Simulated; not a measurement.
**V_Cd-V_Se in CdSe (P6_3mc), charge −1**

One charge state (−1) of a complex in CdSe (P6_3mc), run in a cell of 72 host atoms with 1 Cd and 1 Se taken out.

Calculated with an electronic-structure code; plane-wave PAW DFT, r2SCAN; relaxation and single points of a defect supercell at fixed charge in a uniform background.

## Step 1: Starting point

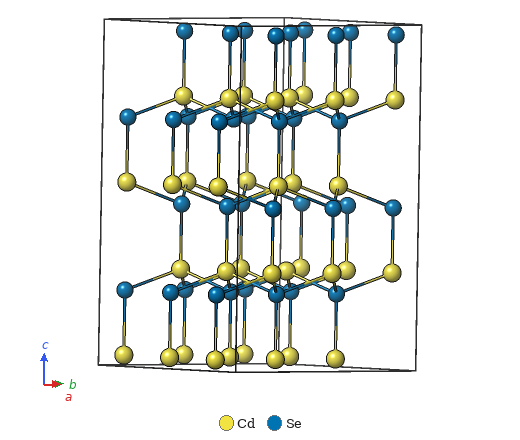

The starting structure, seen slightly off an axis (cadmium yellow, selenium blue).

The cell holds 70 atoms: 35 Cd and 35 Se. Cell: a = 13.023 Å, b = 13.023 Å, c = 14.159 Å, α = 90.0°, β = 90.0°, γ = 120.0°. It derives from CdSe (space group P6_3mc). Nearest the centre at fractional (0.500, 0.667, 0.469): Cd41 at 3.34 Å, Se38 at 3.34 Å, Cd67 at 3.34 Å, Se12 at 3.34 Å, Cd43 at 3.34 Å, Se36 at 3.34 Å, Cd44 at 4.17 Å, Se35 at 4.17 Å. The cell carries charge −1.

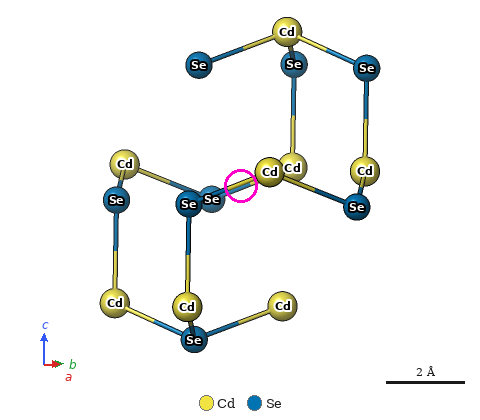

The atoms within 5 Å of the centre. A ring marks the centre wherever it is empty.

The host's dielectric constants go in as inputs: (8.02, 8.02, 8.09) for the electrons alone, (11.43, 11.43, 12.09) with the ions, computed on the host (DFPT, PBEsol, on the r2SCAN cell), and a cell off the functional's own equilibrium shifts the ionic part.

The cell's shortest repeat is 13.0 Å.

The total moment is held at 1 μB.

## Step 2: Relaxing the atoms, r2SCAN

Random displacements of about 0.05 Å break the site symmetry at the start, so that the relaxation can reach a distorted minimum if there is one. Forces are taken at one point at (¼, ¼, ¼). The cell holds 1 electron more than the neutral one, with a uniform background that keeps it neutral on the whole. The electron count is odd, so at least one spin is unpaired; this run locks the moment at 1 μB.

qm1_M1.relax/input.yaml

```yaml
crystal:
  lattice:
    - [13.02269516, 0.0, 0.0]
    - [-6.51134758, 11.27798483, 0.0]
    - [0.0, 0.0, 14.15932694]
  atoms:
    - { symbol: Cd, position: [0.11111111, 0.22222222, 2.861e-05] }
    - { symbol: Cd, position: [0.22222222, 0.11111111, 0.25002861] }
    - { symbol: Se, position: [0.11111111, 0.22222222, 0.18797139] }
    - { symbol: Se, position: [0.22222222, 0.11111111, 0.43797139] }
    - { symbol: Cd, position: [0.11111111, 0.22222222, 0.50002861] }
    - { symbol: Cd, position: [0.22222222, 0.11111111, 0.75002861] }
    - { symbol: Se, position: [0.11111111, 0.22222222, 0.68797139] }
    - { symbol: Se, position: [0.22222222, 0.11111111, 0.93797139] }
    - { symbol: Cd, position: [0.11111111, 0.55555556, 2.861e-05] }
    - { symbol: Cd, position: [0.22222222, 0.44444444, 0.25002861] }
    - { symbol: Se, position: [0.11111111, 0.55555556, 0.18797139] }
    - { symbol: Se, position: [0.22222222, 0.44444444, 0.43797139] }
    - { symbol: Cd, position: [0.11111111, 0.55555556, 0.50002861] }
    - { symbol: Cd, position: [0.22222222, 0.44444444, 0.75002861] }
    - { symbol: Se, position: [0.11111111, 0.55555556, 0.68797139] }
    - { symbol: Se, position: [0.22222222, 0.44444444, 0.93797139] }
    - { symbol: Cd, position: [0.11111111, 0.88888889, 2.861e-05] }
    - { symbol: Cd, position: [0.22222222, 0.77777778, 0.25002861] }
    - { symbol: Se, position: [0.11111111, 0.88888889, 0.18797139] }
    - { symbol: Se, position: [0.22222222, 0.77777778, 0.43797139] }
    - { symbol: Cd, position: [0.11111111, 0.88888889, 0.50002861] }
    - { symbol: Cd, position: [0.22222222, 0.77777778, 0.75002861] }
    - { symbol: Se, position: [0.11111111, 0.88888889, 0.68797139] }
    - { symbol: Se, position: [0.22222222, 0.77777778, 0.93797139] }
    - { symbol: Cd, position: [0.44444444, 0.22222222, 2.861e-05] }
    - { symbol: Cd, position: [0.55555556, 0.11111111, 0.25002861] }
    - { symbol: Se, position: [0.44444444, 0.22222222, 0.18797139] }
    - { symbol: Se, position: [0.55555556, 0.11111111, 0.43797139] }
    - { symbol: Cd, position: [0.44444444, 0.22222222, 0.50002861] }
    - { symbol: Cd, position: [0.55555556, 0.11111111, 0.75002861] }
    - { symbol: Se, position: [0.44444444, 0.22222222, 0.68797139] }
    - { symbol: Se, position: [0.55555556, 0.11111111, 0.93797139] }
    - { symbol: Cd, position: [0.44444444, 0.55555556, 2.861e-05] }
    - { symbol: Cd, position: [0.55555556, 0.44444444, 0.25002861] }
    - { symbol: Se, position: [0.44444444, 0.55555556, 0.18797139] }
    - { symbol: Se, position: [0.55555556, 0.44444444, 0.43797139] }
    - { symbol: Cd, position: [0.55555556, 0.44444444, 0.75002861] }
    - { symbol: Se, position: [0.44444444, 0.55555556, 0.68797139] }
    - { symbol: Se, position: [0.55555556, 0.44444444, 0.93797139] }
    - { symbol: Cd, position: [0.44444444, 0.88888889, 2.861e-05] }
    - { symbol: Cd, position: [0.55555556, 0.77777778, 0.25002861] }
    - { symbol: Se, position: [0.44444444, 0.88888889, 0.18797139] }
    - { symbol: Cd, position: [0.44444444, 0.88888889, 0.50002861] }
    - { symbol: Cd, position: [0.55555556, 0.77777778, 0.75002861] }
    - { symbol: Se, position: [0.44444444, 0.88888889, 0.68797139] }
    - { symbol: Se, position: [0.55555556, 0.77777778, 0.93797139] }
    - { symbol: Cd, position: [0.77777778, 0.22222222, 2.861e-05] }
    - { symbol: Cd, position: [0.88888889, 0.11111111, 0.25002861] }
    - { symbol: Se, position: [0.77777778, 0.22222222, 0.18797139] }
    - { symbol: Se, position: [0.88888889, 0.11111111, 0.43797139] }
    - { symbol: Cd, position: [0.77777778, 0.22222222, 0.50002861] }
    - { symbol: Cd, position: [0.88888889, 0.11111111, 0.75002861] }
    - { symbol: Se, position: [0.77777778, 0.22222222, 0.68797139] }
    - { symbol: Se, position: [0.88888889, 0.11111111, 0.93797139] }
    - { symbol: Cd, position: [0.77777778, 0.55555556, 2.861e-05] }
    - { symbol: Cd, position: [0.88888889, 0.44444444, 0.25002861] }
    - { symbol: Se, position: [0.77777778, 0.55555556, 0.18797139] }
    - { symbol: Se, position: [0.88888889, 0.44444444, 0.43797139] }
    - { symbol: Cd, position: [0.77777778, 0.55555556, 0.50002861] }
    - { symbol: Cd, position: [0.88888889, 0.44444444, 0.75002861] }
    - { symbol: Se, position: [0.77777778, 0.55555556, 0.68797139] }
    - { symbol: Se, position: [0.88888889, 0.44444444, 0.93797139] }
    - { symbol: Cd, position: [0.77777778, 0.88888889, 2.861e-05] }
    - { symbol: Cd, position: [0.88888889, 0.77777778, 0.25002861] }
    - { symbol: Se, position: [0.77777778, 0.88888889, 0.18797139] }
    - { symbol: Se, position: [0.88888889, 0.77777778, 0.43797139] }
    - { symbol: Cd, position: [0.77777778, 0.88888889, 0.50002861] }
    - { symbol: Cd, position: [0.88888889, 0.77777778, 0.75002861] }
    - { symbol: Se, position: [0.77777778, 0.88888889, 0.68797139] }
    - { symbol: Se, position: [0.88888889, 0.77777778, 0.93797139] }
  host:
    repeats: [3, 3, 2]
    atoms:
      - { symbol: Cd, position: [0.33333333, 0.66666667, 5.722e-05] }
      - { symbol: Cd, position: [0.66666667, 0.33333333, 0.50005722] }
      - { symbol: Se, position: [0.33333333, 0.66666667, 0.37594278] }
      - { symbol: Se, position: [0.66666667, 0.33333333, 0.87594278] }
total_charge: -1
basis:
  ecutwfc: 500
  xc_grid: 2
hamiltonian:
  xc: r2scan
  pseudopotentials: { kind: paw, paw: { folder: soft_1 } }
kpoints:
  mp_grid: { grid: [1, 1, 1], shift: [0.25, 0.25, 0.25] }
magnetization:
  spin_polarized: true
  initial_magnetization: 1
  spin_locking: { lock_magnetization: hard }
scf:
  occupations: { method: fixed }
  max_iter: 80
output:
  forces: true
  charged_corrections:
    epsilon: [8.02, 8.02, 8.09]
    static_epsilon: [11.43, 11.43, 12.09]
    defect_position: [0.5, 0.666667, 0.469]
relax:
  f_tol: 0.02
  max_steps: 80
  random_displacement: { amplitude: 0.05, seed: 7177 }
checkpoint:
  write: "../qm1_M1.relax.run"
  compress: false
  write_wavefunctions: true
  write_every: 100000
```

The run is started by

```bash
> dft run input.yaml --threads 32 --pin off --max-ram 56524MiB --backend cuda --events-out ev --progress --plain --runs-dir out --max-vram 78GiB
```

Output:

```text
[... repeated set-up lines and file paths are left out, and long positions are rounded to six places ...]
Warning: This run holds its total moment fixed (magnetization.spin_locking.lock_magnetization: hard) and mixes its density by anderson or broyden (scf.mixing.algorithm, typed or taken by auto). Slabs  [...]
Engine: dft, aarch64-unknown-linux-gnu
[...]
Pseudopotential: Cd, paw, valence charge 20, recommended cutoff 500 eV (meta_gga), soft_1/Cd.paw
Pseudopotential: Se, paw, valence charge 16, recommended cutoff 500 eV (meta_gga), soft_1/Se.paw
Functional definition: r2SCAN
[...]
Crystal: 70 atoms, lattice volume = 2079.577 Å³
Basis set: ecut = 500 eV, 52785 PW (Γ), exchange–correlation on 192×192×216 points (8 copies of the dense FFT grid, shifted against one another)
[...]
SCF iter  11: F=-481166.311764 eV  HF=-481166.311760 eV  |F-HF|=3.47e-6  |Δ(HF+E_count)|=   1.75e-5  Δρ=1.29e-5 (↑1.29e-5 ↓1.24e-5)  dr2=8.87e-6  dr2_τ=6.07e-8  dr2_m=6.71e-8  M=1.000 μB ∫|m|=1.113 μB [...]
SCF 1 converged in 11 iterations: F = -481166.311764 eV  dr2 = 8.87e-6
[...]
relax step   1: F+E_penalty+E_count = -481166.31176365 eV  Δ(F+E_penalty+E_count) = +0.000e0 eV  max|allowed force component| = 8.930e-1 eV/Å  Δτ_max = 0.0000 Å  (11 SCF iters, dr2 threshold 1.00e-5 e [...]
[... the SCF cycles and remarks between the steps are left out from here to the last step ...]
relax step   9: F+E_penalty+E_count = -481167.29522476 eV  Δ(F+E_penalty+E_count) = -6.350e-3 eV  max|allowed force component| = 5.107e-2 eV/Å  Δτ_max = 0.1210 Å  (9 SCF iters, dr2 threshold 6.33e-6 e [...]
relax step  10: F+E_penalty+E_count = -481167.30004599 eV  Δ(F+E_penalty+E_count) = -4.821e-3 eV  max|allowed force component| = 3.550e-2 eV/Å  Δτ_max = 0.0555 Å  (9 SCF iters, dr2 threshold 7.73e-7 e [...]
[...]
relax step  12: F+E_penalty+E_count = -481167.30205715 eV  Δ(F+E_penalty+E_count) = -4.586e-4 eV  max|allowed force component| = 6.381e-3 eV/Å  Δτ_max = 0.0228 Å  (10 SCF iters, accepted)
[...]
SCF converged after 2 iterations
[...]
```

Wall time 42 s (1 × NVIDIA GB200 with 32 threads of Arm Neoverse V2, shared host); peak memory 6.4 GiB.

Relaxation path:

| step | energy less that of the first step (eV) | largest force component (eV/Å) |
| --- | --- | --- |
| 1 | 0.0000 | 0.8930 |
| 2 | -0.7632 | 0.4470 |
| 3 | -0.9128 | 0.0708 |
| 4 | -0.9228 | 0.0903 |
| 5 | -0.9331 | 0.0799 |
| 6 | -0.9558 | 0.1188 |
| 7 | -0.9663 | 0.1106 |
| 8 | -0.9771 | 0.0938 |
| 9 | -0.9835 | 0.0511 |
| 10 | -0.9883 | 0.0355 |
| 11 | -0.9898 | 0.0111 |
| 12 | -0.9903 | 0.0064 |

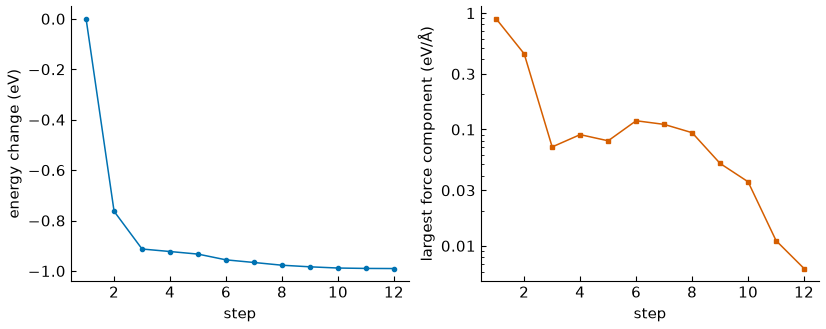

Energy and largest force along the relaxation.

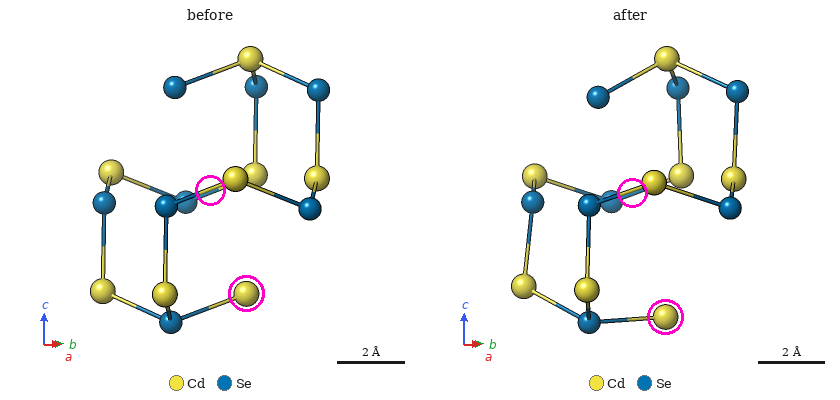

Before and after: the atoms that start within 5 Å of the centre. Cd41, which moves most, is ringed if it is among them. A ring with no atom in it marks the empty centre.

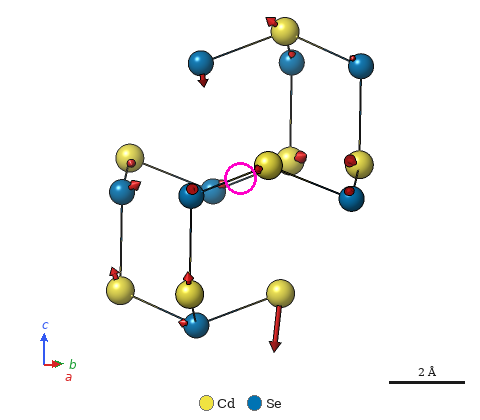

Displacements in the relaxation from the typed sites near the centre, exaggerated, the mean shift taken out; the longest in the cell stands for 0.67 Å. A ring marks the centre wherever it is empty.

The atoms that moved most (Å, from the sites as typed, ahead of the random displacement, the mean shift of all atoms taken out):

| atom | dx | dy | dz | length |
| --- | --- | --- | --- | --- |
| Cd41 | 0.018 | -0.079 | -0.669 | 0.674 |
| Cd67 | -0.323 | 0.011 | 0.047 | 0.327 |
| Cd43 | 0.276 | 0.033 | 0.061 | 0.284 |
| Se36 | -0.190 | 0.103 | 0.085 | 0.232 |
| Se12 | 0.176 | 0.093 | 0.092 | 0.219 |
| Cd44 | 0.009 | -0.179 | 0.113 | 0.212 |
| Se38 | 0.006 | 0.032 | -0.198 | 0.201 |
| Cd10 | -0.053 | -0.051 | 0.183 | 0.197 |

The largest force component ends at 0.0064 eV/Å, within the tolerance of 0.02 eV/Å. The energy fell by 0.99 eV, counted from the randomly displaced start.

Neighbours of the ideal centre at the end:

| atom | distance (Å) |
| --- | --- |
| Se36 | 3.127 |
| Se12 | 3.147 |
| Se38 | 3.147 |
| Cd67 | 3.163 |
| Cd43 | 3.214 |
| Cd41 | 3.949 |
| Se35 | 4.192 |
| Cd44 | 4.233 |

## Step 3: Levels and charges at this geometry

Defect states can disperse in a cell of this size, so the energy is taken again at a 2×2×2 shifted mesh, on the relaxed structure. This run also reports how far each state near the gap is spread, and the spin density at the nuclei.

The sampling is now a 2×2×2 shifted mesh.

qm1_M1.point/input.yaml

```yaml
crystal:
  checkpoint: "../qm1_M1.relax.run"
  host: checkpoint
total_charge: -1
basis:
  ecutwfc: 500
  xc_grid: 2
hamiltonian:
  xc: r2scan
  pseudopotentials: { kind: paw, paw: { folder: soft_1 } }
kpoints:
  mp_grid: { grid: [2, 2, 2], shift: [0.5, 0.5, 0.5] }
magnetization:
  spin_polarized: true
  initial_magnetization: 1
  spin_locking: { lock_magnetization: hard }
scf:
  occupations: { method: fermi_dirac, width: 0.01 }
  max_iter: 80
output:
  forces: true
  eigenvalues: true
  charged_corrections:
    epsilon: [8.02, 8.02, 8.09]
    static_epsilon: [11.43, 11.43, 12.09]
    defect_position: [0.5, 0.666667, 0.469]
  eigenstates: { localisation: true }
  populations: true
  efg: {}
checkpoint:
  read: "../qm1_M1.relax.run"
  write: "../qm1_M1.point.run"
  compress: false
  write_wavefunctions: false
  write_every: 100000
```

Output:

```text
[...]
crystal.checkpoint: the structure is that of <dir>, a `relax` run, at its step 12: its result, under r2scan at a charge of -1 e; 70 atoms read, 0 with a starting moment; crystal.structure_sha256 for t [...]
Cd: output.efg is read without spin–orbit coupling, which moves field gradients at and beside such atoms by some per cent and up to a factor of two; PAW files take it under magnetization.noncollinear  [...]
[...]
Crystal: 70 atoms, lattice volume = 2079.577 Å³
Basis set: ecut = 500 eV, 52785 PW (Γ), exchange–correlation on 192×192×216 points (8 copies of the dense FFT grid, shifted against one another)
[...]
k-points: 4 of 8 (time reversal used)
[...]
SCF iter   1: F=—  HF=-481166.402397 eV  |F-HF|=—  |Δ(HF+E_count)|=         —  Δρ=3.76e-4 (↑3.71e-4 ↓3.76e-4)  dr2=1.39e-2  dr2_τ=5.21e-5  dr2_m=5.40e-5  M=1.000 μB ∫|m|=1.112 μB  β_m=1.20  ethr=1.17e [...]
[...]
SCF 1 converged in 10 iterations: F = -481166.429776 eV  dr2 = 4.73e-8
[...]
SCF converged after 10 iterations
[...]
--- Löwdin populations: 70 sites ---
[...]
spilling = 0.005097 (of n_electrons = 1261.000000)
[...]
```

It took 25 s on 1 × NVIDIA GB200 with 32 threads; peak memory 8.4 GiB; 6.3 min of CPU time.

Under r2SCAN at a 2×2×2 shifted mesh the largest force component on this structure is 0.04 eV/Å.

From eigenstates.tsv, first k-point; energies on the run's zero. The participation number counts the atoms that a state is spread over, of 70; bands count from 0.

| spin | band | energy (eV) | occupation | participation | largest share on | share |
| --- | --- | --- | --- | --- | --- | --- |
| down | 624 | 5.887 | 1.00 | 36.3 | Se36 | 0.08 |
| down | 625 | 5.924 | 1.00 | 37.1 | Se12 | 0.07 |
| down | 626 | 5.957 | 1.00 | 38.5 | Se36 | 0.08 |
| down | 627 | 6.019 | 1.00 | 31.5 | Se12 | 0.11 |
| down | 628 | 6.161 | 1.00 | 11.0 | Se38 | 0.25 |
| down | 629 | 6.269 | 1.00 | 9.4 | Se36 | 0.24 |
| down | 630 | 7.892 | 0.00 | 7.4 | Cd67 | 0.26 |
| down | 631 | 8.691 | 0.00 | 57.5 | Cd43 | 0.05 |
| down | 632 | 8.954 | 0.00 | 29.3 | Cd67 | 0.10 |
| down | 633 | 9.190 | 0.00 | 49.6 | Cd41 | 0.07 |
| down | 634 | 9.407 | 0.00 | 46.1 | Cd67 | 0.06 |
| up | 625 | 5.916 | 1.00 | 37.6 | Se12 | 0.07 |
| up | 626 | 5.950 | 1.00 | 38.6 | Se36 | 0.08 |
| up | 627 | 6.012 | 1.00 | 32.0 | Se12 | 0.11 |
| up | 628 | 6.155 | 1.00 | 11.2 | Se38 | 0.25 |
| up | 629 | 6.256 | 1.00 | 9.7 | Se36 | 0.23 |
| up | 630 | 7.119 | 1.00 | 6.6 | Cd67 | 0.27 |
| up | 631 | 8.604 | 0.00 | 44.3 | Cd43 | 0.08 |
| up | 632 | 8.822 | 0.00 | 24.2 | Cd43 | 0.12 |
| up | 633 | 9.174 | 0.00 | 48.0 | Cd41 | 0.08 |
| up | 634 | 9.342 | 0.00 | 50.9 | Cd67 | 0.05 |
| up | 635 | 9.442 | 0.00 | 51.6 | Cd41 | 0.06 |

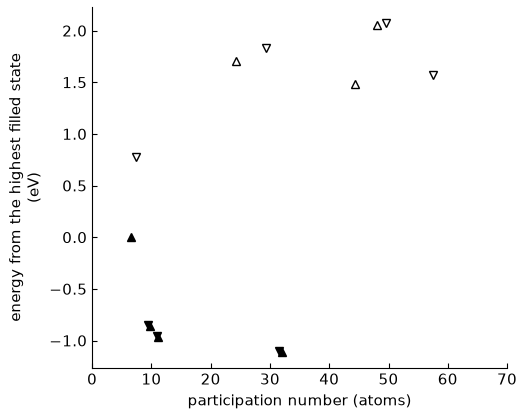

States next to the filling edge at the first k-point: energy against spread. Filled marks are occupied, open marks empty; triangles up and down are the spins.

Under r2SCAN at the first k-point of a 2×2×2 shifted mesh, the highest filled state is spin up, spread over 7 of 70 atoms, and the lowest empty one, 0.77 eV above it, is spin down, spread over 7 of 70 atoms.

The largest moments in the atoms' spheres: Cd67 0.07, Cd43 0.06, Se50 0.04, Se28 0.03, Se69 0.03, Se45 0.03 μB.

Contact couplings A = (2/3) μ0 ge μB gN μN ρs / (2S h), for each element's most abundant magnetic isotope:

| atom | isotope | distance from the centre (Å) | contact spin density (e/Å³) | A (MHz) |
| --- | --- | --- | --- | --- |
| Cd67 | 111Cd | 3.16 | 14.3 | -2011.2 |
| Cd43 | 111Cd | 3.21 | 12.1 | -1701.6 |
| Cd21 | 111Cd | 6.96 | 0.821 | -115.9 |
| Se50 | 77Se | 5.49 | 0.858 | 108.9 |
| Se69 | 77Se | 4.53 | 0.796 | 101.0 |
| Se28 | 77Se | 5.50 | 0.791 | 100.4 |
| Se45 | 77Se | 4.54 | 0.740 | 93.9 |
| Cd29 | 111Cd | 5.35 | 0.416 | -58.7 |
| Cd5 | 111Cd | 5.37 | 0.416 | -58.6 |
| Se66 | 77Se | 4.40 | 0.419 | 53.1 |

From the caveats of place-levels on the r2SCAN run of this state at a 2×2×2 shifted mesh, each cut to its opening words:

- charge −1 (1 μB): the far atoms show a dipole or second moment of the defect's charge, for which the correction takes or leaves out 0.058 eV: further moments aren't read, and [...]
- charge −1 (1 μB): flagged: stability check not made

## Step 4: What came out

```
charge                                                                 : −1
total moment                                                           : 1.00 μB, locked in the input
energy gained in the first finished relaxation of this state as set up : 0.99 eV, from the randomly displaced start
largest displacement from the ideal sites                              : 0.67 Å
atoms nearest to the centre                                            : Se 3.13, Se 3.15, Se 3.15, Cd 3.16, Cd 3.21, Cd 3.95 Å
highest filled state at the first k-point                              : spin up, spread over 7 of 70 atoms
lowest empty state at the first k-point                                : 0.77 eV above it, spin down, spread over 7 of 70 atoms
largest contact hyperfine coupling                                     : -2011 MHz (111Cd, Cd67)
```

What this shows: At charge −1 the cell relaxes by 0.99 eV from its start (a figure that depends in part on that start) in its first finished relaxation; after the last one (r2SCAN) atoms stand up to 0.67 Å from the ideal sites; at the first k-point the highest filled state is spread over 7 of 70 atoms and the lowest empty one lies 0.77 eV above it. place-levels (r2SCAN) holds charge −1 at 1 μB, and puts (0/−1) at 2.01 eV (no change of the lowest state) and (−1/−2) at 0.90 eV (no change of the lowest state) above the valence top, with a gap of 1.10 eV. The energy fell by 0.990 eV from the randomly displaced start; against the sites as typed, Cd41 ends farthest off, by 0.67 Å, once the mean shift is taken out. Against a neutral run at the same places, place-levels reads the difference in charge as narrow (1.20 Å where it is widest against the cell, wide from 1.95 Å); the carrier so read can be that of either run. Keep in mind: r2SCAN makes the gap too small and tends to spread out bound carriers; spin–orbit coupling, which can matter with heavy atoms, is left out.

[Logs are printed without paths, hosts, clocks, repeated set-up lines and the standing remarks that a program may print on its own settings, such as how far it seeks lower states.]

[Hosts, paths, dates, database ids (printed as entryN), source tags and the programs' standing remarks are cut or masked in the printed files.]

[A defect's name tells the site on which it was built; relaxed atoms can leave that site.]

[For some hosts the program warned that the k-mesh of the response run may be too coarse for force constants and the static dielectric constant; such warnings are not shown here.]
